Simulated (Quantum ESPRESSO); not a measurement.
## Run report: NiRh, geometry relaxation (part 1 of 2)

The run: geometry relaxation of NiRh (P-1, 2 atoms in the cell). Method and program: Kohn-Sham DFT of a periodic cell, PBEsol, GBRV 1.5 PBEsol, spin-polarised (Quantum ESPRESSO 7.5).

The structure derives from a Materials Project entry.

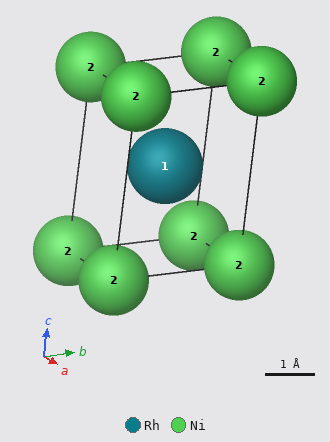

Figure 1. The input geometry (spheres-only view of the reduced cell, seen slightly off an axis; atoms are numbered from 1 in the order of the input). An atom can appear more than once, as a periodic image.

Input file
```
&CONTROL
  calculation = 'relax'
  prefix = 'pwscf'
  outdir = './tmp'
  pseudo_dir = './pseudo'
  tprnfor = .true.
  tstress = .true.
  disk_io = 'low'
  nstep = 40
  forc_conv_thr = 0.0004
  etot_conv_thr = 1d-05
/
&SYSTEM
  ibrav = 0
  nat = 2
  ntyp = 2
  ecutwfc = 45
  ecutrho = 360
  nbnd = 27
  occupations = 'smearing'
  smearing = 'fd'
  degauss = 0.00367493
  nspin = 2
  starting_magnetization(1) = 0.04
  starting_magnetization(2) = 0.0556
/
&ELECTRONS
  conv_thr = 4d-10
  electron_maxstep = 120
  mixing_beta = 0.3
/
&IONS
  ion_dynamics = 'bfgs'
/
ATOMIC_SPECIES
Rh   102.9055 rh_pbesol_v1.4.uspp.F.UPF
Ni    58.6934 ni_pbesol_v1.4.uspp.F.UPF
CELL_PARAMETERS angstrom
   1.3217154635    0.7718536343    4.1117064147
  -1.3065412165    0.7455710675    4.1117064147
  -0.0151742470   -1.5174247017    4.1117064147
ATOMIC_POSITIONS crystal
Rh     0.5000000000    0.5000000000    0.5000000000
Ni     0.0000000000    0.0000000000    0.0000000000
K_POINTS automatic
5 5 5 0 0 0
```

Run as:
```bash
OMP_NUM_THREADS=1 mpirun -n 2 pw.x -nk 2 -in pw.in > pw.out
```

Log
```
This program is part of the open-source Quantum ESPRESSO suite
     for quantum simulation of materials; please cite
         "P. Giannozzi et al., J. Phys.:Condens. Matter 21 395502 (2009);
         "P. Giannozzi et al., J. Phys.:Condens. Matter 29 465901 (2017);
         "P. Giannozzi et al., J. Chem. Phys. 152 154105 (2020);
          URL
     in publications or presentations arising from this work. More details at

     Message from routine setup:
     using ibrav=0 with symmetry is DISCOURAGED, use correct ibrav instead

     K-points division:     npool     =       2
     Subspace diagonalization in iterative solution of the eigenvalue problem:
     a serial algorithm will be used

     G-vector sticks info
     --------------------
     sticks:   dense  smooth     PW     G-vecs:    dense   smooth      PW
     Sum        1113     563    197                19075     6803    1393

     Using Slab Decomposition

     bravais-lattice index     =            0
     lattice parameter (alat)  =       8.2909  a.u.
     unit-cell volume          =     165.9745 (a.u.)^3
     number of atoms/cell      =            2
     number of atomic types    =            2
     number of electrons       =        33.00
     number of Kohn-Sham states=           27
     kinetic-energy cutoff     =      45.0000  Ry
     charge density cutoff     =     360.0000  Ry
     scf convergence threshold =      4.0E-10
     mixing beta               =       0.3000
     number of iterations used =            8  plain     mixing
     energy convergence thresh.=      1.0E-05
     force convergence thresh. =      4.0E-04
     Exchange-correlation= SLA  PW   PSX  PSC
                           (   1   4  10   8   0   0   0)
     nstep                     =           40

     celldm(1)=   8.290885  celldm(2)=   0.000000  celldm(3)=   0.000000
     celldm(4)=   0.000000  celldm(5)=   0.000000  celldm(6)=   0.000000

     crystal axes: (cart. coord. in units of alat)
               a(1) = (   0.301256   0.175927   0.937174 )
               a(2) = (  -0.297798   0.169937   0.937174 )
               a(3) = (  -0.003459  -0.345864   0.937174 )

     reciprocal axes: (cart. coord. in units 2 pi/alat)
               b(1) = (  1.659828  0.947172  0.355679 )
               b(2) = ( -1.679105  0.980562  0.355679 )
               b(3) = (  0.019277 -1.927734  0.355679 )

     PseudoPot. # 1 for Rh read from file:
     rh_pbesol_v1.4.uspp.F.UPF
     Pseudo is Ultrasoft + core correction, Zval = 15.0
     Generated by new atomic code, or converted to UPF format
     Using radial grid of  969 points,  7 beta functions with:
                l(1) =   0
                l(2) =   0
                l(3) =   1
                l(4) =   1
                l(5) =   2
                l(6) =   2
                l(7) =   2
     Q(r) pseudized with  8 coefficients,  rinner =    1.200   1.200   1.200
                                                       1.200   1.200

     PseudoPot. # 2 for Ni read from file:
     ni_pbesol_v1.4.uspp.F.UPF
     Pseudo is Ultrasoft + core correction, Zval = 18.0
     Generated by new atomic code, or converted to UPF format
     Using radial grid of  865 points,  6 beta functions with:
                l(1) =   0
                l(2) =   0
                l(3) =   1
                l(4) =   1
                l(5) =   2
                l(6) =   2
     Q(r) pseudized with 10 coefficients,  rinner =    0.980   0.980   0.980
                                                       0.980   0.980

     atomic species   valence    mass     pseudopotential
     Rh               15.00   102.90550     Rh( 1.00)
     Ni               18.00    58.69340     Ni( 1.00)

     Starting magnetic structure
     atomic species   magnetization
     Rh              0.040
     Ni              0.056

      2 Sym. Ops., with inversion, found

   Cartesian axes

     site n.     atom                  positions (alat units)
         1        Rh     tau(   1) = (  -0.0000000   0.0000000   1.4057604  )
         2        Ni     tau(   2) = (   0.0000000   0.0000000   0.0000000  )

     number of k points=    63  Fermi-Dirac smearing, width (Ry)=  0.0037
                       cart. coord. in units 2pi/alat
        k(    1) = (   0.0000000   0.0000000   0.0000000), wk =   0.0080000
        k(    2) = (   0.0038555  -0.3855468   0.0711359), wk =   0.0160000
        k(    3) = (   0.0077109  -0.7710935   0.1422718), wk =   0.0160000
        k(    4) = (  -0.3358210   0.1961123   0.0711359), wk =   0.0160000
        k(    5) = (  -0.3319656  -0.1894345   0.1422718), wk =   0.0160000
        k(    6) = (  -0.3281101  -0.5749812   0.2134076), wk =   0.0160000
        k(    7) = (  -0.3435320   0.9672059  -0.0711359), wk =   0.0160000
        k(    8) = (  -0.3396765   0.5816591  -0.0000000), wk =   0.0160000
        k(    9) = (  -0.6716421   0.3922246   0.1422718), wk =   0.0160000
        k(   10) = (  -0.6677866   0.0066779   0.2134076), wk =   0.0160000
        k(   11) = (  -0.6639311  -0.3788689   0.2845435), wk =   0.0160000
        k(   12) = (  -0.6793530   1.1633182  -0.0000000), wk =   0.0160000
        k(   13) = (  -0.6754975   0.7777714   0.0711359), wk =   0.0160000
        k(   14) = (   0.3319656   0.1894345   0.0711359), wk =   0.0160000
        k(   15) = (   0.3358210  -0.1961123   0.1422718), wk =   0.0160000
        k(   16) = (   0.3396765  -0.5816591   0.2134076), wk =   0.0160000
        k(   17) = (   0.3242546   0.9605280  -0.0711359), wk =   0.0160000
        k(   18) = (   0.3281101   0.5749812  -0.0000000), wk =   0.0160000
        k(   19) = (  -0.0038555   0.3855468   0.1422718), wk =   0.0160000
        k(   20) = (   0.0000000   0.0000000   0.2134076), wk =   0.0160000
        k(   21) = (   0.0038555  -0.3855468   0.2845435), wk =   0.0160000
        k(   22) = (  -0.0115664   1.1566403  -0.0000000), wk =   0.0160000
        k(   23) = (  -0.0077109   0.7710935   0.0711359), wk =   0.0160000
        k(   24) = (  -0.3396765   0.5816591   0.2134076), wk =   0.0160000
        k(   25) = (  -0.3358210   0.1961123   0.2845435), wk =   0.0160000
        k(   26) = (  -0.3319656  -0.1894345   0.3556794), wk =   0.0160000
        k(   27) = (  -0.3473874   1.3527526   0.0711359), wk =   0.0160000
        k(   28) = (  -0.3435320   0.9672059   0.1422718), wk =   0.0160000
        k(   29) = (   1.0036076  -0.2027902  -0.0711359), wk =   0.0160000
        k(   30) = (   1.0074631  -0.5883370   0.0000000), wk =   0.0160000
        k(   31) = (   1.0113186  -0.9738837   0.0711359), wk =   0.0160000
        k(   32) = (   0.9958967   0.5683034  -0.2134076), wk =   0.0160000
        k(   33) = (   0.9997522   0.1827566  -0.1422718), wk =   0.0160000
        k(   34) = (   0.6677866  -0.0066779   0.0000000), wk =   0.0160000
        k(   35) = (   0.6716421  -0.3922246   0.0711359), wk =   0.0160000
        k(   36) = (   0.6754975  -0.7777714   0.1422718), wk =   0.0160000
        k(   37) = (   0.6600757   0.7644157  -0.1422718), wk =   0.0160000
        k(   38) = (   0.6639311   0.3788689  -0.0711359), wk =   0.0160000
        k(   39) = (   0.6639311   0.3788689   0.1422718), wk =   0.0160000
        k(   40) = (   0.6677866  -0.0066779   0.2134076), wk =   0.0160000
        k(   41) = (   0.6716421  -0.3922246   0.2845435), wk =   0.0160000
        k(   42) = (   0.6562202   1.1499624  -0.0000000), wk =   0.0160000
        k(   43) = (   0.6600757   0.7644157   0.0711359), wk =   0.0160000
        k(   44) = (   0.3281101   0.5749812   0.2134076), wk =   0.0160000
        k(   45) = (   0.3319656   0.1894345   0.2845435), wk =   0.0160000
        k(   46) = (   0.3358210  -0.1961123   0.3556794), wk =   0.0160000
        k(   47) = (   0.3203992   1.3460748   0.0711359), wk =   0.0160000
        k(   48) = (   0.3242546   0.9605280   0.1422718), wk =   0.0160000
        k(   49) = (  -0.0077109   0.7710935   0.2845435), wk =   0.0160000
        k(   50) = (  -0.0038555   0.3855468   0.3556794), wk =   0.0160000
        k(   51) = (   0.0000000   0.0000000   0.4268153), wk =   0.0160000
        k(   52) = (  -0.0154219   1.5421871   0.1422718), wk =   0.0160000
        k(   53) = (  -0.0115664   1.1566403   0.2134076), wk =   0.0160000
        k(   54) = (   1.3355732  -0.0133557   0.0000000), wk =   0.0160000
        k(   55) = (   1.3394287  -0.3989025   0.0711359), wk =   0.0160000
        k(   56) = (   1.3432841  -0.7844493   0.1422718), wk =   0.0160000
        k(   57) = (   1.3278623   0.7577378  -0.1422718), wk =   0.0160000
        k(   58) = (   1.3317177   0.3721910  -0.0711359), wk =   0.0160000
        k(   59) = (   0.9997522   0.1827566   0.0711359), wk =   0.0160000
        k(   60) = (   1.0036076  -0.2027902   0.1422718), wk =   0.0160000
        k(   61) = (   1.0074631  -0.5883370   0.2134076), wk =   0.0160000
        k(   62) = (   0.9920412   0.9538501  -0.0711359), wk =   0.0160000
        k(   63) = (   0.9958967   0.5683034  -0.0000000), wk =   0.0160000

     Dense  grid:    19075 G-vectors     FFT dimensions: (  54,  50,  50)

     Smooth grid:     6803 G-vectors     FFT dimensions: (  36,  36,  36)

     Check: negative core charge=   -0.000003
     Generating pointlists ...
     new r_m :   0.2395 (alat units)  1.9858 (a.u.) for type    1
     new r_m :   0.2395 (alat units)  1.9858 (a.u.) for type    2

     Initial potential from superposition of free atoms

     starting charge      30.4999, renormalised to      33.0000

     negative rho (up, down):  2.962E-02 2.734E-02
     Starting wfcs are   25 randomized atomic wfcs +    2 random wfcs

     Self-consistent Calculation

     iteration #  1     ecut=    45.00 Ry     beta= 0.30
     Davidson diagonalization with overlap
     ethr =  1.00E-02,  avg # of iterations =  5.3

     negative rho (up, down):  2.874E-02 2.725E-02

     total energy              =    -506.05093076 Ry
     estimated scf accuracy    <      28.10397854 Ry

     total magnetization       =     0.45 Bohr mag/cell
     absolute magnetization    =     0.47 Bohr mag/cell

     iteration #  2     ecut=    45.00 Ry     beta= 0.30
     Davidson diagonalization with overlap
     ethr =  1.00E-02,  avg # of iterations =  3.0

     negative rho (up, down):  2.975E-02 2.852E-02

     total energy              =    -512.31054246 Ry
     estimated scf accuracy    <      27.95334347 Ry

     total magnetization       =     0.16 Bohr mag/cell
     absolute magnetization    =     0.17 Bohr mag/cell

     iteration #  3     ecut=    45.00 Ry     beta= 0.30
     Davidson diagonalization with overlap
     ethr =  1.00E-02,  avg # of iterations =  2.0

     negative rho (up, down):  2.938E-02 2.880E-02

     total energy              =    -513.82328276 Ry
     estimated scf accuracy    <       2.14857828 Ry

     total magnetization       =     0.28 Bohr mag/cell
     absolute magnetization    =     0.34 Bohr mag/cell

     iteration #  4     ecut=    45.00 Ry     beta= 0.30
     Davidson diagonalization with overlap
     ethr =  6.51E-03,  avg # of iterations =  1.0

     negative rho (up, down):  2.904E-02 2.866E-02

     total energy              =    -513.84301273 Ry
     estimated scf accuracy    <       4.37217381 Ry

     total magnetization       =     1.02 Bohr mag/cell
     absolute magnetization    =     1.05 Bohr mag/cell

     iteration #  5     ecut=    45.00 Ry     beta= 0.30
     Davidson diagonalization with overlap
     ethr =  6.51E-03,  avg # of iterations =  1.0

     negative rho (up, down):  2.875E-02 2.868E-02

     total energy              =    -514.24269370 Ry
     estimated scf accuracy    <       0.56633020 Ry

     total magnetization       =     0.38 Bohr mag/cell
     absolute magnetization    =     0.44 Bohr mag/cell

     iteration #  6     ecut=    45.00 Ry     beta= 0.30
     Davidson diagonalization with overlap
     ethr =  1.72E-03,  avg # of iterations =  1.0

     negative rho (up, down):  2.858E-02 2.861E-02

     total energy              =    -514.24987222 Ry
     estimated scf accuracy    <       0.18843413 Ry

     total magnetization       =     0.44 Bohr mag/cell
     absolute magnetization    =     0.50 Bohr mag/cell
```

The PBEsol relaxation behind this (2 atoms in its input) took 90 s on 2 MPI ranks of Arm Neoverse V2. The host was shared with other jobs, which can slow a run.
